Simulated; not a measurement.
Geometry relaxation of Al (part 1 of 2)

- system: Al (slab, 13 atoms in the cell)
- method: DFT LDA, scalar-relativistic, plane waves, PAW, no spin polarisation

The structure derives from an entry of the Crystallography Open Database. The input holds or restrains some coordinates. Forces given for the steps count only the free coordinates.

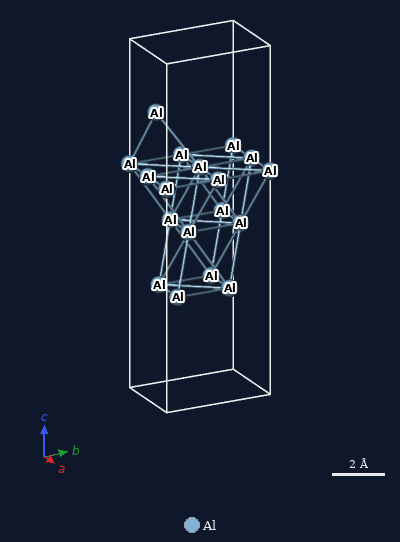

Fig. 1: The structure as given in the input (ball-and-stick view of the cell of the calculation, with the vacuum cut short, seen slightly off an axis). An atom can appear more than once, as a periodic image.

### The input
```yaml
crystal:
  lattice:
    - [5.6336864727, 0.0, 0.0]
    - [-2.8168432363, 4.8789156023, 0.0]
    - [0.0, 0.0, 20.0321727095]
  atoms:
    - { symbol: Al, position: [0.3333333333, 0.1666666667, 0.1996787896] }
    - { symbol: Al, position: [0.3333333333, 0.6666666667, 0.1996787896] }
    - { symbol: Al, position: [0.8333333333, 0.1666666667, 0.1996787896] }
    - { symbol: Al, position: [0.8333333333, 0.6666666667, 0.1996787896] }
    - { symbol: Al, position: [0.1666666667, 0.3333333333, 0.3128097176] }
    - { symbol: Al, position: [0.1666666667, 0.8333333333, 0.3128097176] }
    - { symbol: Al, position: [0.6666666667, 0.3333333333, 0.3128097176] }
    - { symbol: Al, position: [0.6666666667, 0.8333333333, 0.3128097176] }
    - { symbol: Al, position: [0.0, 0.0, 0.4259234799] }
    - { symbol: Al, position: [0.0, 0.5, 0.4259234799] }
    - { symbol: Al, position: [0.5, 0.0, 0.4259234799] }
    - { symbol: Al, position: [0.5, 0.5, 0.4259234799] }
    - { symbol: Al, position: [0.25, 0.1666666667, 0.5331233244] }
basis:
  ecutwfc: 420
kpoints:
  mp_grid: { grid: [6, 6, 1] }
hamiltonian:
  xc: lda
scf:
  occupations: { method: gaussian, width: 0.1 }
output:
  forces: true
  eigenvalues: true
  write_density: true
  write_potential: true
  elf: true
  volumetric_format: npy
relax:
  adjacent_minimum: "off"
  f_tol: 0.025
  max_steps: 16
  constraints:
    - { sites: [0, 1, 2, 3, 4, 5, 6, 7, 8, 9, 10, 11] }
    - { sites: [12], fix: xy }
efield:
  axis: 3
  dipole_correction: true
  ramp_width: 0.04
```

Launched with:
```bash
dft run input.yaml --threads 4 --pin off --max-ram 12288MiB --backend cpu --events-out ev --progress --plain --runs-dir out
```

### What the program printed
```
Engine: dft, aarch64-unknown-linux-gnu
Pseudopotentials: kind: paw
Pseudopotential: Al, paw, valence charge 3, recommended cutoff 420 eV (normal), Al.paw
Functional definition: SPW92
  exchange = slater_x
  correlation = pw_c
Crystal: 13 atoms, lattice volume = 550.610 Å³
Basis set: ecut = 420 eV, 10795 PW (Γ)
Bands: 33, of which v1, the nominal top of the filled ones, is band 20 counted from 1 (19 counted from 0)
Symmetry: 1 space group operations
Space group: P1 (ITA 1), of the structure as read, at distance tolerance 8.2e-5 Å
k-points: 20 of 36 (time reversal used)
Non-local potential: Al, projectors of the file, l = 0: 2, l = 1: 2, l = 2: 1
PAW form: soft (Blöchl's): semilocal exchange-correlation on the pseudo side does not see the compensation charge
PAW frozen core: Al, regenerated for the run's functional, and the local potential with it (the file was generated under x = pbe(κ = 0.804, μ = 0.2195149727645171), c = pbe(β = 0.06672455060314922))
PAW one-centre angular grid: Al, 110 points (default); XC on 64 Gauss nodes
Initial density: superposition of atomic densities (neutral atoms: chi_scale 0, normalization atom), corrected by the library's trained network
Initial wavefunctions: pseudopotential atomic-orbital guess
Functional: x = slater, c = lda
SCF iter   1: F=—  HF=-6663.141359 eV  |F-HF|=—  |Δ(HF+E_count)|=         —  Δρ=2.99e-3  dr2=2.54e-1  ethr=1.77e-3  p=-0.066 e·Å  D=-2.17e-2 V/Å  ΔV_dip=0.43 eV  dr2_dipole=2.64e-4  V_vac-E_F(+/−)=4.73/4.30 eV  ⟨swp⟩=11.3  Hψ=4478  notcnv=0
efield: sawtooth ramp at fractional position 0.8464 (placed from the atoms, in the widest stretch of the axis that holds none; the zero of the levels goes with the place), width 0.0400; the density the first Hamiltonian is built on has a dipole p = -0.066 e·Å; the dipole correction subtracts the counter field D = -2.17e-2 V/Å, which shifts the + side's vacuum level by +0.43 eV against the − side's; the planar-averaged density in the ramp window peaks in size at 1.2e-4 e/Å³
preconditioner: auto → LDOS  [metal: Δε(μ)=0.054 eV  Ē_g=6.264 eV  σ=0.100 eV  W_gap=0.28  n_scr=52 (ndim 8)  ℏωp=9.9 eV  f_vac=0.464  D(μ)=3.36/eV (n_scr^D=6)  β→1.0]
SCF iter   2: F=—  HF=-6663.113257 eV  |F-HF|=—  |Δ(HF+E_count)|=   2.81e-2  Δρ=1.12e-3  dr2=7.23e-2  ethr=6.51e-4  p=-0.061 e·Å  D=-1.99e-2 V/Å  ΔV_dip=0.40 eV  dr2_dipole=5.48e-4  V_vac-E_F(+/−)=4.51/4.11 eV  ⟨swp⟩=3.1  Hψ=1145  notcnv=0  defer=105
SCF iter   3: F=—  HF=-6663.105551 eV  |F-HF|=—  |Δ(HF+E_count)|=   7.71e-3  Δρ=3.40e-4  dr2=5.58e-3  ethr=1.85e-4  p=-0.051 e·Å  D=-1.68e-2 V/Å  ΔV_dip=0.34 eV  dr2_dipole=5.21e-4  V_vac-E_F(+/−)=4.57/4.24 eV  ⟨swp⟩=2.1  Hψ=731  notcnv=0  defer=105
SCF iter   4: F=—  HF=-6663.105024 eV  |F-HF|=—  |Δ(HF+E_count)|=   5.27e-4  Δρ=6.67e-5  dr2=1.12e-4  ethr=1.43e-5  p=-0.052 e·Å  D=-1.70e-2 V/Å  ΔV_dip=0.34 eV  dr2_dipole=9.16e-6  V_vac-E_F(+/−)=4.56/4.22 eV  ⟨swp⟩=2.5  Hψ=961  notcnv=0  defer=82
SCF iter   5: F=—  HF=-6663.105022 eV  |F-HF|=—  |Δ(HF+E_count)|=   2.17e-6  Δρ=2.07e-5  dr2=1.84e-5  ethr=2.87e-7  p=-0.053 e·Å  D=-1.73e-2 V/Å  ΔV_dip=0.35 eV  dr2_dipole=8.30e-6  V_vac-E_F(+/−)=4.56/4.21 eV  ⟨swp⟩=2.5  Hψ=961  notcnv=0  defer=82
SCF iter   6: F=-6663.105023 eV  HF=-6663.105023 eV  |F-HF|=1.87e-7  |Δ(HF+E_count)|=   9.22e-7  Δρ=6.57e-6  dr2=5.62e-7  ethr=4.01e-8  p=-0.052 e·Å  D=-1.72e-2 V/Å  ΔV_dip=0.34 eV  dr2_dipole=2.28e-9  V_vac-E_F(+/−)=4.56/4.21 eV  ⟨swp⟩=28.1  Hψ=7053  notcnv=0
SCF 1 converged in 6 iterations: F = -6663.105023 eV  dr2 = 5.62e-7
  greatest PAW one-centre occupation: 0.569 electrons in one spin orbital (limit 2), on the Al atom at site 12 (counted from 0), in its partial waves of l = 0
relax step   1: F+E_penalty+E_count = -6663.10502293 eV  Δ(F+E_penalty+E_count) = +0.000e0 eV  max|allowed force component| = 3.498e-1 eV/Å  Δτ_max = 0.0000 Å  (6 SCF iters, dr2 threshold 1.56e-5 eV, accepted)
Initial density: handed on by an earlier stage of this run
Initial wavefunctions: those handed on with the density
iter 1 solved again at ethr=7.55e-5 eV; its pass at ethr=3.10e-3 eV (dr2=2.94e-2 eV) is discarded
SCF iter   1: F=—  HF=-6663.117592 eV  |F-HF|=—  |Δ(HF+E_count)|=         —  Δρ=6.01e-4  dr2=2.77e-2  ethr=7.55e-5  p=-0.052 e·Å  D=-1.72e-2 V/Å  ΔV_dip=0.34 eV  dr2_dipole=1.36e-2  V_vac-E_F(+/−)=4.54/4.20 eV  ⟨swp⟩=1.0  Hψ=1959  notcnv=0  defer=105
efield: sawtooth ramp at fractional position 0.8464 (handed on by an earlier solve), width 0.0400; the density the first Hamiltonian is built on has a dipole p = -0.052 e·Å; the dipole correction subtracts the counter field D = -1.72e-2 V/Å, which shifts the + side's vacuum level by +0.34 eV against the − side's; the planar-averaged density in the ramp window peaks in size at 2.2e-6 e/Å³
preconditioner: auto → LDOS  [metal: Δε(μ)=0.037 eV  Ē_g=6.224 eV  σ=0.100 eV  W_gap=0.20  n_scr=52 (ndim 8)  ℏωp=9.9 eV  f_vac=0.459  D(μ)=3.58/eV (n_scr^D=6)  β→1.0]
SCF iter   2: F=—  HF=-6663.116792 eV  |F-HF|=—  |Δ(HF+E_count)|=   7.99e-4  Δρ=4.73e-4  dr2=1.94e-2  ethr=7.09e-5  p=-0.038 e·Å  D=-1.24e-2 V/Å  ΔV_dip=0.25 eV  dr2_dipole=9.58e-3  V_vac-E_F(+/−)=4.46/4.21 eV  ⟨swp⟩=2.8  Hψ=788  notcnv=0  defer=105
SCF iter   3: F=—  HF=-6663.115258 eV  |F-HF|=—  |Δ(HF+E_count)|=   1.53e-3  Δρ=7.35e-5  dr2=1.56e-4  ethr=4.97e-5  p=-0.046 e·Å  D=-1.51e-2 V/Å  ΔV_dip=0.30 eV  dr2_dipole=6.32e-5  V_vac-E_F(+/−)=4.50/4.20 eV  ⟨swp⟩=1.3  Hψ=562  notcnv=0  defer=105
SCF iter   4: F=—  HF=-6663.115279 eV  |F-HF|=—  |Δ(HF+E_count)|=   2.06e-5  Δρ=2.42e-5  dr2=2.22e-5  ethr=4.00e-7  p=-0.045 e·Å  D=-1.48e-2 V/Å  ΔV_dip=0.30 eV  dr2_dipole=2.78e-6  V_vac-E_F(+/−)=4.49/4.20 eV  ⟨swp⟩=2.1  Hψ=996  notcnv=0  defer=105
iter 5 did not close the SCF: its close was put off until two iterations running show no level that it waits for move by more than its bar (scf_convergence_deferred on its scf_iter line)
SCF iter   5: F=-6663.115277 eV  HF=-6663.115278 eV  |F-HF|=5.48e-7  |Δ(HF+E_count)|=   1.24e-6  Δρ=9.19e-6  dr2=1.15e-6  ethr=1.96e-8  p=-0.045 e·Å  D=-1.48e-2 V/Å  ΔV_dip=0.30 eV  dr2_dipole=6.22e-9  V_vac-E_F(+/−)=4.49/4.19 eV  ⟨swp⟩=24.9  Hψ=6922  notcnv=0
SCF iter   6: F=-6663.115277 eV  HF=-6663.115278 eV  |F-HF|=4.58e-7  |Δ(HF+E_count)|=   1.89e-7  Δρ=4.07e-6  dr2=5.10e-7  ethr=2.94e-9  p=-0.045 e·Å  D=-1.49e-2 V/Å  ΔV_dip=0.30 eV  dr2_dipole=3.79e-8  V_vac-E_F(+/−)=4.49/4.19 eV  ⟨swp⟩=10.5  Hψ=5038  notcnv=0
SCF 2 converged in 6 iterations: F = -6663.115277 eV  dr2 = 5.10e-7
  greatest PAW one-centre occupation: 0.571 electrons in one spin orbital (limit 2), on the Al atom at site 12 (counted from 0), in its partial waves of l = 0
relax step   2: F+E_penalty+E_count = -6663.11527740 eV  Δ(F+E_penalty+E_count) = -1.025e-2 eV  max|allowed force component| = 4.017e-2 eV/Å  Δτ_max = 0.0535 Å  (6 SCF iters, dr2 threshold 7.65e-6 eV, accepted)
SCF iter   1: F=—  HF=-6663.115451 eV  |F-HF|=—  |Δ(HF+E_count)|=         —  Δρ=8.47e-5  dr2=5.87e-4  ethr=1.47e-5  p=-0.045 e·Å  D=-1.49e-2 V/Å  ΔV_dip=0.30 eV  dr2_dipole=2.97e-4  V_vac-E_F(+/−)=4.49/4.19 eV  ⟨swp⟩=2.5  Hψ=1276  notcnv=0  defer=9
efield: sawtooth ramp at fractional position 0.8464 (handed on by an earlier solve), width 0.0400; the density the first Hamiltonian is built on has a dipole p = -0.045 e·Å; the dipole correction subtracts the counter field D = -1.49e-2 V/Å, which shifts the + side's vacuum level by +0.30 eV against the − side's; the planar-averaged density in the ramp window peaks in size at 2.0e-6 e/Å³
preconditioner: auto → LDOS  [metal: Δε(μ)=0.037 eV  Ē_g=6.218 eV  σ=0.100 eV  W_gap=0.21  n_scr=52 (ndim 8)  ℏωp=9.9 eV  f_vac=0.459  D(μ)=3.62/eV (n_scr^D=6)  β→1.0]
SCF iter   2: F=—  HF=-6663.115436 eV  |F-HF|=—  |Δ(HF+E_count)|=   1.48e-5  Δρ=6.57e-5  dr2=4.18e-4  ethr=1.51e-6  p=-0.043 e·Å  D=-1.41e-2 V/Å  ΔV_dip=0.28 eV  dr2_dipole=2.24e-4  V_vac-E_F(+/−)=4.48/4.19 eV  ⟨swp⟩=1.1  Hψ=821  notcnv=0  defer=9
SCF iter   3: F=—  HF=-6663.115407 eV  |F-HF|=—  |Δ(HF+E_count)|=   2.89e-5  Δρ=1.02e-5  dr2=3.44e-6  ethr=1.07e-6  p=-0.044 e·Å  D=-1.45e-2 V/Å  ΔV_dip=0.29 eV  dr2_dipole=1.56e-6  V_vac-E_F(+/−)=4.48/4.19 eV  ⟨swp⟩=1.4  Hψ=564  notcnv=0  defer=9
SCF iter   4: F=—  HF=-6663.115428 eV  |F-HF|=—  |Δ(HF+E_count)|=   2.16e-5  Δρ=3.08e-6  dr2=3.34e-7  ethr=8.82e-9  p=-0.044 e·Å  D=-1.45e-2 V/Å  ΔV_dip=0.29 eV  dr2_dipole=2.16e-8  V_vac-E_F(+/−)=4.48/4.19 eV  ⟨swp⟩=2.2  Hψ=942  notcnv=0  defer=9
SCF iter   5: F=-6663.115428 eV  HF=-6663.115428 eV  |F-HF|=2.95e-9  |Δ(HF+E_count)|=   1.80e-8  Δρ=1.10e-6  dr2=1.21e-8  ethr=2.56e-10  p=-0.044 e·Å  D=-1.45e-2 V/Å  ΔV_dip=0.29 eV  dr2_dipole=9.13e-10  V_vac-E_F(+/−)=4.48/4.19 eV  ⟨swp⟩=18.9  Hψ=5256  notcnv=0
SCF 3 converged in 5 iterations: F = -6663.115428 eV  dr2 = 1.21e-8
relax step   3: F+E_penalty+E_count = -6663.11542844 eV  Δ(F+E_penalty+E_count) = -1.510e-4 eV  max|allowed force component| = 9.990e-4 eV/Å  Δτ_max = 0.0077 Å  (5 SCF iters, accepted)
```

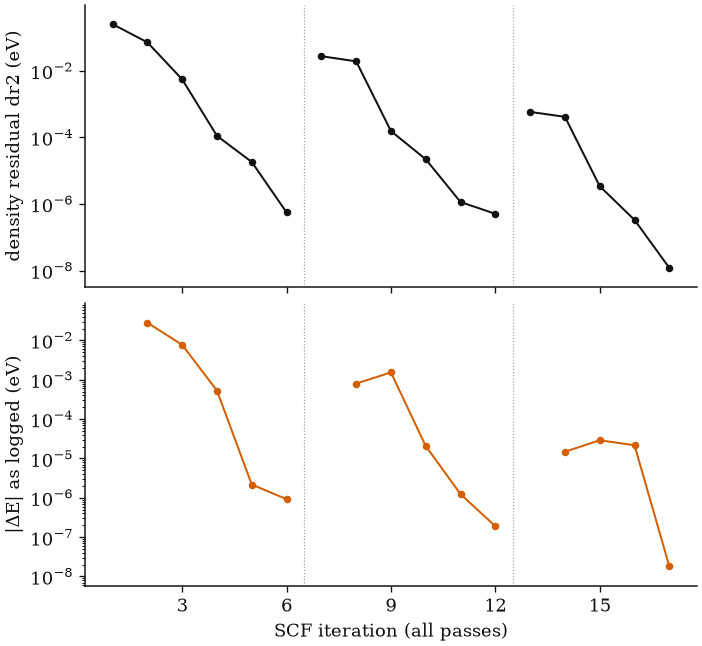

Fig. 2: Convergence of the self-consistent field: density residual dr2 and size of the energy change against the SCF iteration. The dotted lines part the SCF passes of the relaxation: geometry steps, rejected trials and re-solves on a re-selected basis. The passes take 6, 6 and 5 iterations.

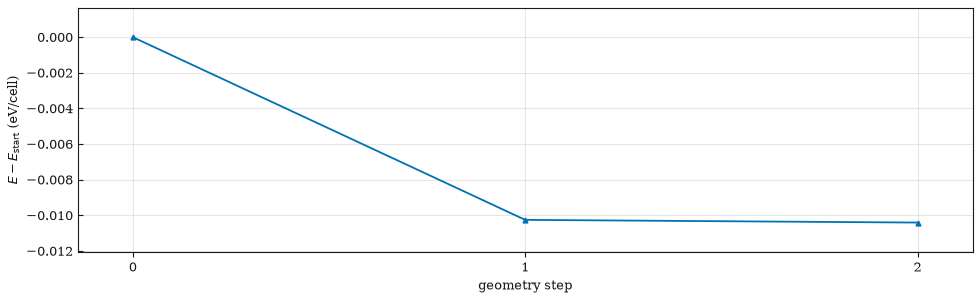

Fig. 3: Progress of the restrained relaxation, step by step (the first geometry is step 0 here and step 1 in the log).

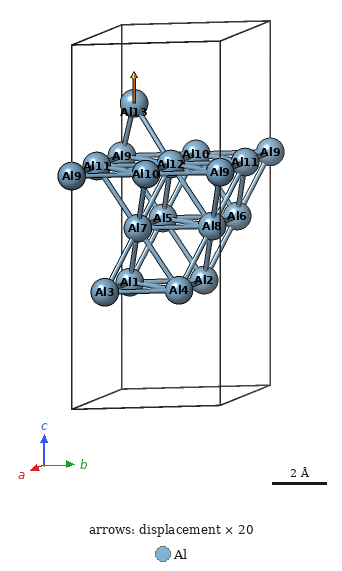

Fig. 4: The starting structure with the displacements as orange arrows, magnified 20 times (ball-and-stick view of the cell of the calculation, with the vacuum cut short, seen slightly off an axis). The atom that moves furthest is Al13 (0.061 Å). The lattice vectors keep their values. Distances before and after: Al9–Al13 2.481 → 2.534 Å, Al12–Al13 2.734 → 2.783 Å. After 2 geometry steps the energy has fallen by 10.4 meV per cell of the calculation. Largest force component: 0.35 eV/Å at the start, 0.001 eV/Å at the end. (Atoms are counted from 1 in the order of the input.)

The LDA relaxation behind this (13 atoms in its input) needed 48 s (wall time) on 4 threads of Arm Neoverse N1, with a peak memory of 0.89 GiB. The host was shared, so the time is rough. The program was a development build.
